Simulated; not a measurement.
# The iron atom (quintet): wave-function methods side by side, def2-TZVP, part 2 of 2

Gaussian basis; def2-TZVP, core rule «outside noble gas», up to 9 orbitals frozen. The steps go on from the part before.

### 7 CCSDT(Q) on UHF

The input, in.yaml:

```yaml
crystal:
  periodic: [false, false, false]
  atoms:
    - {symbol: Fe, position_ang: [0.000000, 0.000000, 0.000000]}
basis:
  gaussian: {orbitals: def2-TZVP}
magnetization: {spin_polarized: true, initial_magnetization: 4}
correlation: {method: ccsdt_q, electrons: outside_noble_gas}
```

Started as:

```bash
$ dft run in.yaml --threads 1 --pin off --events-out ev --progress --plain --max-ram 2393MiB
```

Output (excerpt; [...] marks lines left out):

```text
Functional definition: HF
  name "HF"
  cite "Fock, Z. Phys. 61, 126 (1930) doi:10.1007/BF01340294"
  parent pbe
[...]
441 factors; integrals over basis functions are off by at most 3.7e-8 eV
[...]
mean field -34352.40151006 eV, -1262.4274706007 hartree, gradient 1.3e-10 eV, S^2 6.015778; 21 other end points of the search recorded, 0 dependent functions left out
determinant -34352.40151006 eV, -1262.4274706007 hartree, with singles and doubles -34356.69542842 eV, -1262.5852691898 hartree
determinant -34352.40147535 eV, -1262.4274693252 hartree, with singles and doubles -34356.69523824 eV, -1262.5852622010 hartree
determinant -34352.40144262 eV, -1262.4274681225 hartree, with singles and doubles -34356.69505950 eV, -1262.5852556323 hartree
determinant -34350.54853655 eV, -1262.3593750801 hartree, with singles and doubles -34355.51408478 eV, -1262.5418556117 hartree
[...]
determinant -34352.40151006 eV, -1262.4274706007 hartree, with singles and doubles -34356.69612389 eV, -1262.5852947480 hartree
determinant -34352.40147535 eV, -1262.4274693252 hartree, with singles and doubles -34356.69592125 eV, -1262.5852873012 hartree
determinant -34352.40144262 eV, -1262.4274681225 hartree, with singles and doubles -34356.69572778 eV, -1262.5852801910 hartree
9 core orbitals not correlated: weight in the atoms' cores, before any rotation towards them, 1.000 or more for the frozen orbitals, at most 0.000 for the correlated occupied ones
reference -34352.40151006 eV, -1262.4274706007 hartree; 6, 2 occupied and 30, 34 virtual orbitals, 441 factors
second order -3.91857583 eV of doubles, -0.00000000 eV of singles
cycle   1  -4.11003630 eV  change   -1.9e-1 eV  update   7.2e-2
[...]
cycle  22  -4.41588181 eV  change    7.7e-7 eV  update   6.0e-7
perturbative correction -0.00293432 eV, -0.0001078342 hartree
Total energy: -34356.82032619 eV, -1262.5898590982 hartree
```

Run time: 15 s. Hardware: 1 thread of Arm Neoverse V1, shared host.

From the report: ⟨S²⟩ of the determinant 6.016 (pure quintet: 6.00); correlation -4.4188 eV; T1 0.021; largest double amplitude 0.14.

### 8 CASSCF and MRCISD+Q, 8 electrons in 6 orbitals

The input, in.yaml:

```yaml
crystal:
  periodic: [false, false, false]
  atoms:
    - {symbol: Fe, position_ang: [0.000000, 0.000000, 0.000000]}
basis:
  gaussian: {orbitals: def2-TZVP}
magnetization: {spin_polarized: false, initial_magnetization: 4}
correlation: {method: fic_mrcisd_q, electrons: outside_noble_gas, active_space: {window: {electrons: 8, orbitals: 6}, shells: [{species: Fe, l: s, shell: 4}, {species: Fe, l: d, shell: 3}]}}
```

Launched as before.

Output (excerpt; [...] marks lines left out):

```text
Functional definition: HF
  name "HF"
  cite "Fock, Z. Phys. 61, 126 (1930) doi:10.1007/BF01340294"
  parent pbe
[...]
441 factors; integrals over basis functions are off by at most 3.7e-8 eV
[...]
mean field -34352.25211371 eV, -1262.4219803861 hartree, gradient 2.2e-6 eV, S^2 6.000000; 13 other end points of the search recorded, 0 dependent functions left out
reference -34352.25211371 eV, -1262.4219803861 hartree; 15, 11 occupied and 30, 34 virtual orbitals, 441 factors
state -34352.25211371 eV, -1262.4219803861 hartree
contracted CI cycle   1: correlation 0.00000000 eV, 0.0000000000 hartree, residual 2.50e1 eV
contracted CI cycle   2: correlation -4.01054409 eV, -0.1473847770 hartree, residual 2.41e0 eV
contracted CI cycle   3: correlation -4.13786474 eV, -0.1520637243 hartree, residual 1.02e0 eV
contracted CI cycle   4: correlation -4.15056244 eV, -0.1525303564 hartree, residual 2.51e-1 eV
contracted CI cycle   5: correlation -4.15151457 eV, -0.1525653464 hartree, residual 5.01e-2 eV
contracted CI cycle   6: correlation -4.15154698 eV, -0.1525665376 hartree, residual 1.40e-2 eV
contracted CI cycle   7: correlation -4.15154964 eV, -0.1525666353 hartree, residual 4.97e-3 eV
contracted CI cycle   8: correlation -4.15154999 eV, -0.1525666483 hartree, residual 1.40e-3 eV
contracted CI cycle   9: correlation -4.15155002 eV, -0.1525666494 hartree, residual 4.13e-4 eV
state -34352.25211371 eV, -1262.4219803861 hartree; corrected -34356.69989287 eV, -1262.5854332555 hartree
Total energy: -34356.69989287 eV, -1262.5854332555 hartree
Checks for a lower state left out: starts, orbital_swaps
```

Run time: 2.6 s. Hardware: 1 thread of Arm Neoverse V1, shared host.

From the report: 4 determinants; active occupations 2.00, 2.00, 1.00, 1.00, 1.00, 1.00.

### 9 CASSCF and MRCISD+Q(relaxed), 8 electrons in 6 orbitals

The input, in.yaml:

```yaml
crystal:
  periodic: [false, false, false]
  atoms:
    - {symbol: Fe, position_ang: [0.000000, 0.000000, 0.000000]}
basis:
  gaussian: {orbitals: def2-TZVP}
magnetization: {spin_polarized: false, initial_magnetization: 4}
correlation: {method: fic_mrcisd_q_relaxed, electrons: outside_noble_gas, active_space: {window: {electrons: 8, orbitals: 6}, shells: [{species: Fe, l: s, shell: 4}, {species: Fe, l: d, shell: 3}]}}
```

Same command.

Output (excerpt; [...] marks lines left out):

```text
Functional definition: HF
  name "HF"
  cite "Fock, Z. Phys. 61, 126 (1930) doi:10.1007/BF01340294"
  parent pbe
[...]
441 factors; integrals over basis functions are off by at most 3.7e-8 eV
[...]
mean field -34352.25211371 eV, -1262.4219803861 hartree, gradient 2.2e-6 eV, S^2 6.000000; 13 other end points of the search recorded, 0 dependent functions left out
reference -34352.25211371 eV, -1262.4219803861 hartree; 15, 11 occupied and 30, 34 virtual orbitals, 441 factors
state -34352.25211371 eV, -1262.4219803861 hartree
contracted CI cycle   1: correlation 0.00000000 eV, 0.0000000000 hartree, residual 2.50e1 eV
contracted CI cycle   2: correlation -4.01054409 eV, -0.1473847770 hartree, residual 2.41e0 eV
contracted CI cycle   3: correlation -4.13786335 eV, -0.1520636735 hartree, residual 1.02e0 eV
contracted CI cycle   4: correlation -4.15052077 eV, -0.1525288251 hartree, residual 2.58e-1 eV
contracted CI cycle   5: correlation -4.15139726 eV, -0.1525610352 hartree, residual 1.30e-1 eV
contracted CI cycle   6: correlation -4.15159575 eV, -0.1525683296 hartree, residual 2.90e-2 eV
contracted CI cycle   7: correlation -4.15160872 eV, -0.1525688066 hartree, residual 8.27e-3 eV
contracted CI cycle   8: correlation -4.15160990 eV, -0.1525688498 hartree, residual 3.05e-3 eV
contracted CI cycle   9: correlation -4.15161005 eV, -0.1525688553 hartree, residual 1.78e-3 eV
contracted CI cycle  10: correlation -4.15161011 eV, -0.1525688574 hartree, residual 9.01e-4 eV
state -34352.25211371 eV, -1262.4219803861 hartree; corrected -34356.69998323 eV, -1262.5854365760 hartree
Total energy: -34356.69998323 eV, -1262.5854365760 hartree
Checks for a lower state left out: starts, orbital_swaps
```

It took 2.6 s on 1 thread of Arm Neoverse V1, shared host.

From the report: 4 determinants; active occupations 2.00, 2.00, 1.00, 1.00, 1.00, 1.00.

### 10 CASSCF and NEVPT4(SD), 8 electrons in 6 orbitals

The input, in.yaml:

```yaml
crystal:
  periodic: [false, false, false]
  atoms:
    - {symbol: Fe, position_ang: [0.000000, 0.000000, 0.000000]}
basis:
  gaussian: {orbitals: def2-TZVP}
magnetization: {spin_polarized: false, initial_magnetization: 4}
correlation: {method: fic_nevpt4_sd, electrons: outside_noble_gas, active_space: {window: {electrons: 8, orbitals: 6}, shells: [{species: Fe, l: s, shell: 4}, {species: Fe, l: d, shell: 3}]}}
```

Same command.

Output (excerpt; [...] marks lines left out):

```text
Functional definition: HF
  name "HF"
  cite "Fock, Z. Phys. 61, 126 (1930) doi:10.1007/BF01340294"
  parent pbe
[...]
441 factors; integrals over basis functions are off by at most 3.7e-8 eV
[...]
mean field -34352.25211371 eV, -1262.4219803861 hartree, gradient 2.2e-6 eV, S^2 6.000000; 13 other end points of the search recorded, 0 dependent functions left out
reference -34352.25211371 eV, -1262.4219803861 hartree; 15, 11 occupied and 30, 34 virtual orbitals, 441 factors
state -34352.25211371 eV, -1262.4219803861 hartree
state -34352.25211371 eV, -1262.4219803861 hartree; corrected -34356.52532599 eV, -1262.5790180407 hartree
Total energy: -34356.52532599 eV, -1262.5790180407 hartree
Checks for a lower state left out: starts, orbital_swaps
```

Wall time 2.5 s (1 thread of Arm Neoverse V1, shared host).

From the report: 4 determinants; active occupations 2.00, 2.00, 1.00, 1.00, 1.00, 1.00.

### 11 CASSCF and NEVPT2, 8 electrons in 6 orbitals

The input, in.yaml:

```yaml
crystal:
  periodic: [false, false, false]
  atoms:
    - {symbol: Fe, position_ang: [0.000000, 0.000000, 0.000000]}
basis:
  gaussian: {orbitals: def2-TZVP}
magnetization: {spin_polarized: false, initial_magnetization: 4}
correlation: {method: sc_nevpt2, electrons: outside_noble_gas, active_space: {window: {electrons: 8, orbitals: 6}, shells: [{species: Fe, l: s, shell: 4}, {species: Fe, l: d, shell: 3}]}}
```

Launched as before.

Output (excerpt; [...] marks lines left out):

```text
Functional definition: HF
  name "HF"
  cite "Fock, Z. Phys. 61, 126 (1930) doi:10.1007/BF01340294"
  parent pbe
[...]
441 factors; integrals over basis functions are off by at most 3.7e-8 eV
[...]
mean field -34352.25211371 eV, -1262.4219803861 hartree, gradient 2.2e-6 eV, S^2 6.000000; 13 other end points of the search recorded, 0 dependent functions left out
reference -34352.25211371 eV, -1262.4219803861 hartree; 15, 11 occupied and 30, 34 virtual orbitals, 441 factors
state -34352.25211371 eV, -1262.4219803861 hartree
state -34352.25211371 eV, -1262.4219803861 hartree; corrected -34355.63770110 eV, -1262.5463984277 hartree
Total energy: -34355.63770110 eV, -1262.5463984277 hartree
Checks for a lower state left out: starts, orbital_swaps
```

Wall time 2.2 s (1 thread of Arm Neoverse V1, shared host).

From the report: 4 determinants; active occupations 2.00, 2.00, 1.00, 1.00, 1.00, 1.00.

### 12 Natural occupations

Natural occupations of the CASSCF valence state about the gap (report; correlated orbitals 1 to 6): 2.000, 2.000, 1.000, 1.000, 1.000, 1.000. The count of effectively unpaired electrons, Σ n²(2 − n)², is 4.00; a single determinant of this spin has 4.

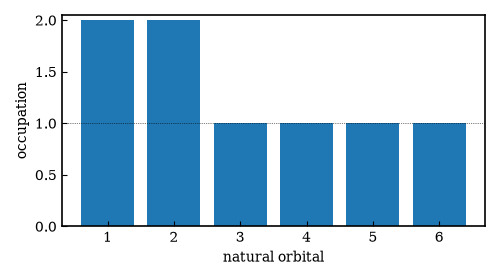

Natural occupations of the CASSCF valence state.

### 13 The ladder

No level here is safe as a reference; RCCSDT(Q) serves as a yardstick only. Rows without a time come out of other runs: HF, MP2 and CCSD of CCSD(T), CCSDT of CCSDT(Q), CASSCF and MRCISD of the multireference runs.

Differences are taken before rounding.

| method | energy from the lowest RHF (kcal/mol) | from RCCSDT(Q) (kcal/mol) | time |
| --- | --- | --- | --- |
| RHF | 0.00 | +103.80 |  |
| UHF | -3.45 | +100.35 |  |
| RMP2 | -91.61 | +12.18 |  |
| UMP2 | -93.81 | +9.99 |  |
| CISD | -95.97 | +7.83 | 5.5 s |
| RCCSD | -100.90 | +2.89 |  |
| UCCSD | -102.48 | +1.32 |  |
| RCCSD(T) | -103.40 | +0.40 | 6.5 s |
| UCCSD(T) | -104.94 | -1.14 | 7 s |
| RCCSDT | -103.74 | +0.06 |  |
| UCCSDT | -105.28 | -1.48 |  |
| RCCSDT(Q) | -103.80 | 0 | 15 s |
| UCCSDT(Q) | -105.35 | -1.55 | 15 s |
| CASSCF valence | 0.00 | +103.80 |  |
| NEVPT2 valence | -78.07 | +25.72 | 2.2 s |
| NEVPT4(SD) valence | -98.54 | +5.25 | 2.5 s |
| MRCISD valence | -95.74 | +8.06 |  |
| MRCISD+Q valence | -102.57 | +1.23 | 2.6 s |
| MRCISD+Q(relaxed) valence | -102.57 | +1.23 | 2.6 s |

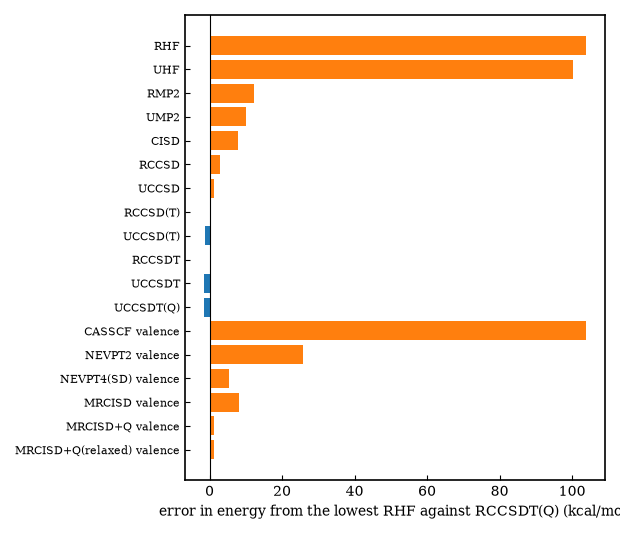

Error of each method against RCCSDT(Q).

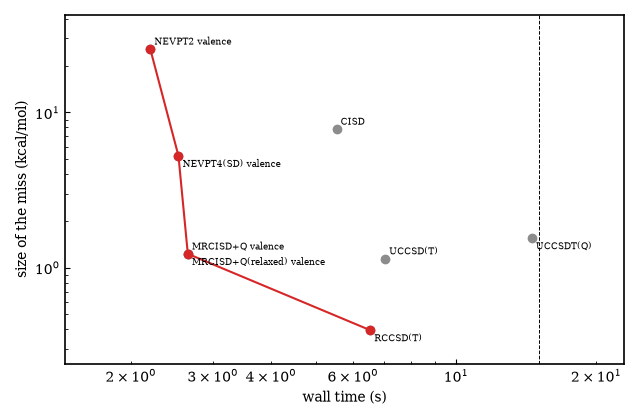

Accuracy for the time spent; red marks the levels that beat every quicker one drawn (of those quicker than the yardstick), and the dashed line is the time of RCCSDT(Q). Times are from a shared host.

### 14 Summary of results

The summary covers parts 1 to 2.

| quantity | value |
| --- | --- |
| RCCSDT(Q) below the RHF energy | -4.5011 eV |
| RMP2 from RCCSDT(Q) | +12.18 kcal/mol |
| UMP2 from RCCSDT(Q) | +9.99 kcal/mol |
| RCCSD from RCCSDT(Q) | +2.89 kcal/mol |
| RCCSD(T) from RCCSDT(Q) | +0.40 kcal/mol |
| UCCSD(T) from RCCSDT(Q) | -1.14 kcal/mol |
| UCCSDT(Q) from RCCSDT(Q) | -1.55 kcal/mol |
| NEVPT2 valence from RCCSDT(Q) | +25.72 kcal/mol |
| NEVPT4(SD) valence from RCCSDT(Q) | +5.25 kcal/mol |
| MRCISD+Q valence from RCCSDT(Q) | +1.23 kcal/mol |
| T1 diagnostic | 0.027 |
| effectively unpaired electrons | 4.00 |

**Reading.** RCCSD(T) misses by +0.40 kcal/mol, 0.4 % of the correlation energy. CCSD(T) misses by +0.40 kcal/mol on the restricted determinant and by -1.14 kcal/mol on the unrestricted one; the two need not hold the same state or core. One determinant dominates.
